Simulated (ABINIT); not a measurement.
# Run report: PtS2, dielectric calculation (part 1 of 3)

- system: PtS2 (P-3m1, 3 atoms in the cell)
- method: Kohn-Sham DFT of a periodic cell, PBE, PseudoDojo NC SR PBE v0.4.1 standard, no spin polarisation (ABINIT 10.8.3)

The structure derives from an entry of the Crystallography Open Database.

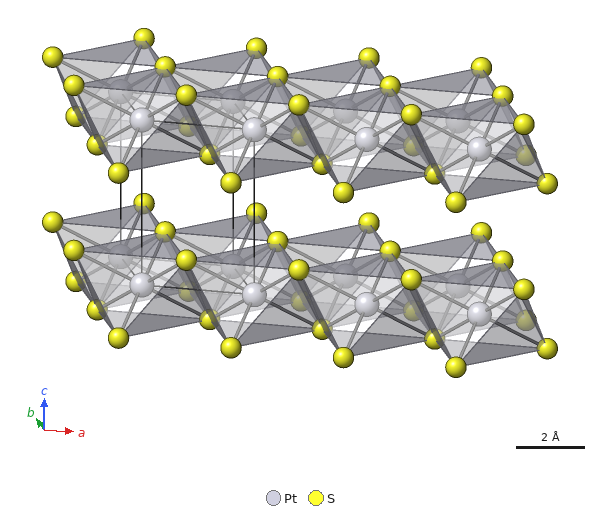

Fig. 1: The structure as given in the input (polyhedral view of the cell of the calculation, repeated 3 × 1 × 1, seen slightly off an axis; polyhedra are completed across the faces of the cell). An atom can appear more than once, as a periodic image.

**The input**
```
# Datasets
ndtset 3

# Pseudopotentials
pp_dirpath "./"
pseudos "Pt.upf, S.upf"

# Structure
acell 3*1.0 Angstrom
rprim
     3.5432000000     0.0000000000     0.0000000000
    -1.7716000000     3.0685012107     0.0000000000
     0.0000000000     0.0000000000     5.0388000000
ntypat 2
znucl 78 16
natom 3
typat 1 2 2
xred
            0.0            0.0            0.0
            2/3            1/3   0.7730000000
            1/3            2/3   0.2270000000

# Plane-wave basis
ecut 35.0

# k points
ngkpt 6 6 4
nshiftk 1
shiftk 0.0 0.0 0.5

# Exchange and correlation
ixc 11

# Bands and occupations
nband 15
occopt 1

# SCF cycle
nstep 80
diemac 6.0

# Output
prteig 0
prtebands 0
prtwf 0
prtden 0
prtpot 0

# Dataset 1: ground state
kptopt1 1
tolvrs1 1.0e-15
prtwf1 1

# Dataset 2: derivatives of the wave functions by k
iscf2 -3
rfelfd2 2
rfdir2 1 1 1
getwfk2 1
kptopt2 2
nqpt2 1
qpt2 0.0 0.0 0.0
tolwfr2 1.0e-18
prtwf2 1

# Dataset 3: response at q = 0 to electric field
rfelfd3 3
rfdir3 1 1 1
getwfk3 1
getddk3 2
kptopt3 2
nqpt3 1
qpt3 0.0 0.0 0.0
tolvrs3 1.0e-8
```

**File mrgddb.in**
```
merged_DDB
PtS2
2
runo_DS1_DDB
runo_DS3_DDB
```

**File anaddb.abi**
```
ddb_filepath "merged_DDB"
output_file "anaddb.abo"
outdata_prefix "ana"
asr 2
chneut 1
dipdip 1
dieflag 2
enunit 0
```

Launched with:
```bash
mpirun --bind-to none -np 4 abinit run.abi > log 2>&1
mrgddb < mrgddb.in > mrgddb.log 2>&1
anaddb anaddb.abi > anaddb.log 2>&1
```

**What the program printed**
```
.Version 10.8.3 of ABINIT
 DATASET    1 : space group P-3 m 1 (#164); Bravais hP (primitive hexag.)
================================================================================
 Values of the parameters that define the memory need for DATASET  1.
     intxc =       0    ionmov =       0      iscf =       7    lmnmax =       8
     lnmax =       8     mgfft =      54  mpssoang =       4    mqgrid =    3001
     natom =       3  nloc_mem =       1    nspden =       1   nspinor =       1
    nsppol =       1      nsym =      12    n1xccc =    2501    ntypat =       2
    occopt =       1   xclevel =       2
       mpw =        3684          nfft =       69984          nkpt =          20
================================================================================
================================================================================

 DATASET    2 : space group P-3 m 1 (#164); Bravais hP (primitive hexag.)
================================================================================
 Values of the parameters that define the memory need for DATASET  2 (RF).
     intxc =       0      iscf =      -3    lmnmax =       8     lnmax =       8
     mgfft =      54  mpssoang =       4    mqgrid =    3001     natom =       3
  nloc_mem =       1    nspden =       1   nspinor =       1    nsppol =       1
      nsym =      12    n1xccc =    2501    ntypat =       2    occopt =       1
   xclevel =       2
      nfft =       69984          nkpt =          72
================================================================================
================================================================================

 DATASET    3 : space group P-3 m 1 (#164); Bravais hP (primitive hexag.)
================================================================================
 Values of the parameters that define the memory need for DATASET  3 (RF).
     intxc =       0      iscf =       7    lmnmax =       8     lnmax =       8
     mgfft =      54  mpssoang =       4    mqgrid =    3001     natom =       3
  nloc_mem =       1    nspden =       1   nspinor =       1    nsppol =       1
      nsym =      12    n1xccc =    2501    ntypat =       2    occopt =       1
   xclevel =       2
      nfft =       69984          nkpt =          72
================================================================================
================================================================================

--------------------------------------------------------------------------------
------------- Echo of variables that govern the present computation ------------
--------------------------------------------------------------------------------
 -outvars: echo values of preprocessed input variables --------
            acell      1.8897261259E+00  1.8897261259E+00  1.8897261259E+00 Bohr
              amu      1.95080000E+02  3.20660000E+01
           diemac      6.00000000E+00
             ecut      3.50000000E+01 Hartree
           getddk1          0
           getddk2          0
           getddk3          2
           getwfk1          0
           getwfk2          1
           getwfk3          1
             iscf1          7
             iscf2         -3
             iscf3          7
              ixc          11
           jdtset        1    2    3
                       outvar_i_n : Printing only first  50 k-points.
           kptopt1          1
           kptopt2          2
           kptopt3          2
         kptrlatt        6    0    0      0    6    0      0    0    4
          kptrlen      3.80878080E+01
            natom           3
            nband1         15
            nband2         15
            nband3         15
           ndtset           3
            ngfft          36      36      54
             nkpt1         20
             nkpt2         72
             nkpt3         72
             nqpt1          0
             nqpt2          1
             nqpt3          1
            nstep          80
             nsym          12
           ntypat           2
        optdriver1          0
        optdriver2          1
        optdriver3          1
           prtden           0
        prtebands           0
           prteig           0
            prtwf1          1
            prtwf2          1
            prtwf3          0
           rfelfd1          0
           rfelfd2          2
           rfelfd3          3
            rprim      3.5432000000E+00  0.0000000000E+00  0.0000000000E+00
                      -1.7716000000E+00  3.0685012107E+00  0.0000000000E+00
                       0.0000000000E+00  0.0000000000E+00  5.0388000000E+00
           shiftk      0.00000000E+00  0.00000000E+00  5.00000000E-01
          spgroup         164
           tolvrs1     1.00000000E-15
           tolvrs2     0.00000000E+00
           tolvrs3     1.00000000E-08
           tolwfr1     0.00000000E+00
           tolwfr2     1.00000000E-18
           tolwfr3     0.00000000E+00
            typat      1  2  2
                       outvars : Printing only first  50 k-points.
           xangst      0.0000000000E+00  0.0000000000E+00  0.0000000000E+00
                       1.7716000000E+00  1.0228337369E+00  3.8949924000E+00
                      -1.0387714861E-16  2.0456674738E+00  1.1438076000E+00
            xcart      0.0000000000E+00  0.0000000000E+00  0.0000000000E+00
                       3.3478388047E+00  1.9328756351E+00  7.3604688985E+00
                      -1.9629936161E-16  3.8657512702E+00  2.1614831047E+00
             xred      0.0000000000E+00  0.0000000000E+00  0.0000000000E+00
                       6.6666666667E-01  3.3333333333E-01  7.7300000000E-01
                       3.3333333333E-01  6.6666666667E-01  2.2700000000E-01
            znucl       78.00000   16.00000

================================================================================

 chkinp: Checking input parameters for consistency, jdtset=   1.

 chkinp: Checking input parameters for consistency, jdtset=   2.

 chkinp: Checking input parameters for consistency, jdtset=   3.

================================================================================
== DATASET  1 ==================================================================

--- !DatasetInfo
iteration_state: {dtset: 1, }
dimensions: {natom: 3, nkpt: 20, mband: 15, nsppol: 1, nspinor: 1, nspden: 1, mpw: 3684, }
cutoff_energies: {ecut:  35.0, pawecutdg:  -1.0, }
electrons: {nelect:   3.00000000E+01, charge:   0.00000000E+00, occopt:   1.00000000E+00, tsmear:   1.00000000E-02, }
meta: {optdriver: 0, ionmov: 0, optcell: 0, iscf: 7, paral_kgb: 0, }
...

 Exchange-correlation functional for the present dataset will be:
  GGA: Perdew-Burke-Ernzerhof functional - ixc=11
  J.P.Perdew, K.Burke, M.Ernzerhof, PRL 77, 3865 (1996)

 Real(R)+Recip(G) space primitive vectors, cartesian coordinates (Bohr,Bohr^-1):
 R(1)=  6.6956776  0.0000000  0.0000000  G(1)=  0.1493501  0.0862273  0.0000000
 R(2)= -3.3478388  5.7986269  0.0000000  G(2)=  0.0000000  0.1724546  0.0000000
 R(3)=  0.0000000  0.0000000  9.5219520  G(3)=  0.0000000  0.0000000  0.1050205
 Unit cell volume ucvol=  3.6969680E+02 bohr^3
 Angles (23,13,12)=  9.00000000E+01  9.00000000E+01  1.20000000E+02 degrees

 getcut: wavevector=  0.0000  0.0000  0.0000  ngfft=  36  36  54
         ecut(hartree)=     35.000   => boxcut(ratio)=   2.01887

--- Pseudopotential description ------------------------------------------------
- pspini: atom type   1  psp file is ./Pt.upf
  78.00000  18.00000  171031                  znucl, zion, pspdat
12 -101130 3 -1 1374                          pspcod,pspxc,lmax,lloc,mmax
     nproj     2     2     2     2

- pspini: atom type   2  psp file is ./S.upf
  16.00000   6.00000  171031                  znucl, zion, pspdat
12 -101130 2 -1 1146                          pspcod,pspxc,lmax,lloc,mmax
     nproj     2     2     2     0

   1.33729513E+03                                ecore*ucvol(ha*bohr**3)
--------------------------------------------------------------------------------

================================================================================

--- !BeginCycle
iteration_state: {dtset: 1, }
solver: {iscf: 7, nstep: 80, nline: 4, wfoptalg: 0, }
tolerances: {tolvrs: 1.00E-15, }
...

     iter   Etot(hartree)      deltaE(h)  residm     vres2
 ETOT  1  -151.60519693926    -1.516E+02 1.119E-01 3.805E+03
 ETOT  2  -150.79969895540     8.055E-01 3.825E-02 1.263E+04
 ETOT  3  -152.49228236111    -1.693E+00 1.784E-02 1.105E+03
 ETOT  4  -152.66665434704    -1.744E-01 4.594E-03 2.001E+02
 ETOT  5  -152.67262864694    -5.974E-03 6.002E-03 1.680E+02
 ETOT  6  -152.69695235739    -2.432E-02 5.247E-03 1.904E+00
 ETOT  7  -152.69803496837    -1.083E-03 1.021E-03 1.795E-01
 ETOT  8  -152.69820568085    -1.707E-04 5.101E-04 5.763E-02
 ETOT  9  -152.69824693421    -4.125E-05 5.681E-05 1.810E-03
 ETOT 10  -152.69825452643    -7.592E-06 3.006E-05 3.676E-03
 ETOT 11  -152.69825704899    -2.523E-06 3.085E-06 5.296E-05
 ETOT 12  -152.69825749794    -4.490E-07 1.680E-06 1.540E-05
 ETOT 13  -152.69825760336    -1.054E-07 1.709E-07 7.271E-07
 ETOT 14  -152.69825762816    -2.480E-08 9.573E-08 8.512E-08
 ETOT 15  -152.69825763409    -5.928E-09 9.685E-09 1.026E-07
 ETOT 16  -152.69825763552    -1.431E-09 5.502E-09 8.247E-10
 ETOT 17  -152.69825763586    -3.417E-10 5.546E-10 5.218E-09
 ETOT 18  -152.69825763595    -8.677E-11 3.183E-10 6.165E-11
 ETOT 19  -152.69825763597    -1.799E-11 3.206E-11 1.861E-10
 ETOT 20  -152.69825763597    -3.666E-12 1.848E-11 3.014E-12
 ETOT 21  -152.69825763598    -6.395E-12 1.860E-12 1.550E-11
 ETOT 22  -152.69825763598     2.558E-13 1.077E-12 1.014E-13
 ETOT 23  -152.69825763597     4.235E-12 1.083E-13 1.701E-12
 ETOT 24  -152.69825763597    -9.095E-13 6.285E-14 2.779E-13
 ETOT 25  -152.69825763598    -5.002E-12 6.315E-15 3.656E-13
 ETOT 26  -152.69825763597     3.070E-12 3.676E-15 1.100E-13
 ETOT 27  -152.69825763597     4.832E-13 3.694E-16 1.059E-13
 ETOT 28  -152.69825763597     3.780E-12 2.154E-16 4.991E-14
 ETOT 29  -152.69825763597    -7.674E-13 2.210E-17 3.996E-15
 ETOT 30  -152.69825763597    -3.666E-12 1.271E-17 3.509E-15
 ETOT 31  -152.69825763597     9.095E-13 1.300E-18 5.214E-15
 ETOT 32  -152.69825763597     2.586E-12 7.430E-19 3.792E-15
 ETOT 33  -152.69825763597     1.990E-12 8.485E-20 5.541E-16

 At SCF step   33       vres2   =  5.54E-16 < tolvrs=  1.00E-15 =>converged.

 Cartesian components of stress tensor (hartree/bohr^3)
  sigma(1 1)= -3.75923893E-04  sigma(3 2)=  0.00000000E+00
  sigma(2 2)= -3.75923893E-04  sigma(3 1)=  0.00000000E+00
  sigma(3 3)= -3.21569823E-04  sigma(2 1)=  0.00000000E+00

--- !ResultsGS
iteration_state: {dtset: 1, }
comment   : Summary of ground state results
lattice_vectors:
- [  6.6956776,   0.0000000,   0.0000000, ]
- [ -3.3478388,   5.7986269,   0.0000000, ]
- [  0.0000000,   0.0000000,   9.5219520, ]
lattice_lengths: [   6.69568,    6.69568,    9.52195, ]
lattice_angles: [ 90.000,  90.000, 120.000, ] # degrees, (23, 13, 12)
lattice_volume:   3.6969680E+02
convergence: {deltae:  1.990E-12, res2:  5.541E-16, residm:  8.485E-20, diffor: null, }
etotal    :  -1.52698258E+02
entropy   :   0.00000000E+00
fermie    :   2.86768830E-01
cartesian_stress_tensor: # hartree/bohr^3
- [ -3.75923893E-04,   0.00000000E+00,   0.00000000E+00, ]
- [  0.00000000E+00,  -3.75923893E-04,   0.00000000E+00, ]
- [  0.00000000E+00,   0.00000000E+00,  -3.21569823E-04, ]
pressure_GPa:   1.0527E+01
xred      :
- [  0.0000E+00,   0.0000E+00,   0.0000E+00, Pt]
- [  6.6667E-01,   3.3333E-01,   7.7300E-01,  S]
- [  3.3333E-01,   6.6667E-01,   2.2700E-01,  S]
cartesian_forces: # hartree/bohr
- [ -0.00000000E+00,  -0.00000000E+00,  -0.00000000E+00, ]
- [  1.60858714E-28,   1.85743644E-28,  -2.41745916E-02, ]
- [ -1.60858714E-28,  -1.85743644E-28,   2.41745916E-02, ]
force_length_stats: {min:   0.00000000E+00, max:   2.41745916E-02, mean:   1.61163944E-02, }
...

 Integrated electronic density in atomic spheres:
 ------------------------------------------------
 Atom  Sphere_radius  Integrated_density
    1        2.00000         14.49044988
    2        2.00000          3.92466359
    3        2.00000          3.92466359
================================================================================

 ----iterations are completed or convergence reached----
```
